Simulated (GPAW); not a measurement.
Ti$_{2}$GeC

The calculation's input:

```
from ase.dft.bandgap import bandgap
from ase.io import read, write
from ase.units import Bohr, GPa
from gpaw import GPAW, PW, setup_paths
from gpaw.elf import elf_from_dft_calculation

setup_paths.insert(0, '.')

atoms = read('Ti2GeC.cif')

calc = GPAW(mode=PW(680),
            xc='BLYP',
            kpts={'size': (6, 6, 2), 'gamma': True},
            occupations={'name': 'fermi-dirac', 'width': 0.01},
            nbands=58,
            convergence={'density': 1e-05, 'energy': 1e-05},
            eigensolver='davidson',
            maxiter=150,
            txt='gpaw.txt')
atoms.calc = calc
energy = atoms.get_potential_energy()
forces = atoms.get_forces()
stress = atoms.get_stress()
calc.write('gs.gpw')
write('result.traj', atoms)
print(f'Energy: {energy:.6f} eV')
print('Forces (eV/A):')
print(forces.round(4))
print('Stress (GPa):', (stress / GPa).round(3))
print('Fermi level:', round(calc.get_fermi_level(), 4), 'eV')
print(f'Gap: {bandgap(calc)[0]:.4f} eV, direct: {bandgap(calc, direct=True)[0]:.4f} eV')

# fields on the real-space grid
write('density.cube', atoms, data=calc.get_pseudo_density() * Bohr**3)
write('potential.cube', atoms, data=calc.get_electrostatic_potential())
write('elf.cube', atoms, data=elf_from_dft_calculation(calc).data)
```

Command:

```sh
gpaw-setup -f BLYP C Ge Ti
OMP_NUM_THREADS=1 python run.py
```

Below, planes, directions and counts refer to the conventional cell (a = 3.09 Å, b = 3.09 Å, c = 12.92 Å, α = 90.00°, β = 90.00°, γ = 120.00°).

Space group P6₃/mmc; a structure from a database of computed crystals, not necessarily the ambient phase; computed pressure about 8 GPa in this cell.

Level of theory: GPAW 26.7.0, Kohn-Sham DFT of a periodic cell, BLYP, PAW data sets made by gpaw-setup for the functional.

The density is the valence pseudo-density of a PAW calculation; it isn't the true density close to the nuclei.

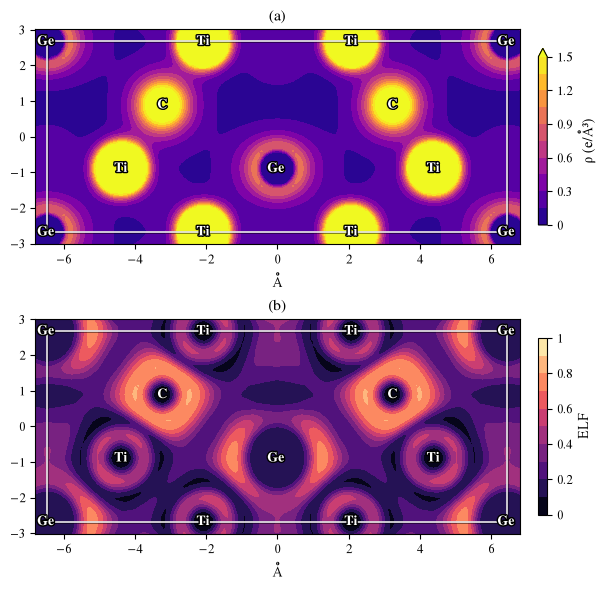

Figure 1. (a) valence electron density; (b) ELF on the (110) plane of the conventional cell.

> Read the bonding off the picture.

The plane passes through Ge, Ti and C nuclei. Ti–C (2.12 Å): the density is about 0.55 e/Å³ at the midpoint; the ELF peaks at about 0.80 in the valence shell of C, 0.7 Å from its nucleus, and is about 0.25 at the midpoint. Ti–Ge (2.74 Å): ρ is about 0.26 e/Å³ halfway; the ELF is about 0.40 at the midpoint. Ti–Ti (2.92 Å): the density is about 0.22 e/Å³ at the midpoint; the ELF is about 0.20 at the midpoint (no shared electron pair shows on this line). Between the atoms the lowest density in this plane is 0.1 e/Å³. The features right at Ti lie inside the PAW spheres, where the map follows smoothed inner orbitals and isn't to be read closely.

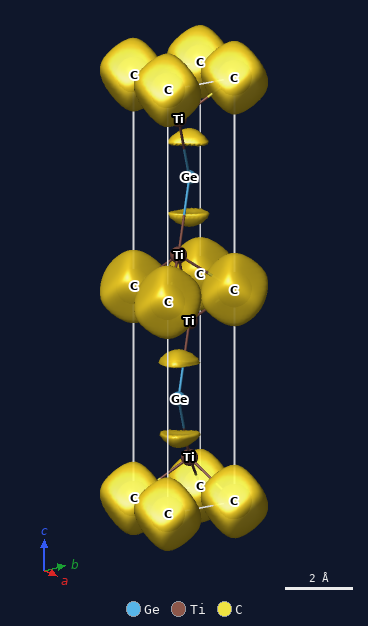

Figure 2. Isosurface of the ELF at 0.65 (yellow), seen slightly off an axis. Only the valence region is drawn (cores and ρ < 0.01 e/Å³ removed). Sticks mark near contacts.

> Describe the localisation domains.

The surface consists of two regions wrapped around C (the valence shell of each) and four pockets between the atoms, centred on no nucleus (multi-centre or interstitial), counted in one cell of 8 atoms. Any copies at cell faces, edges or corners count once.

The GPAW run behind this (8 atoms in its input) took 65 s (wall time) on one thread of Arm Neoverse V2. The host was shared with other jobs.
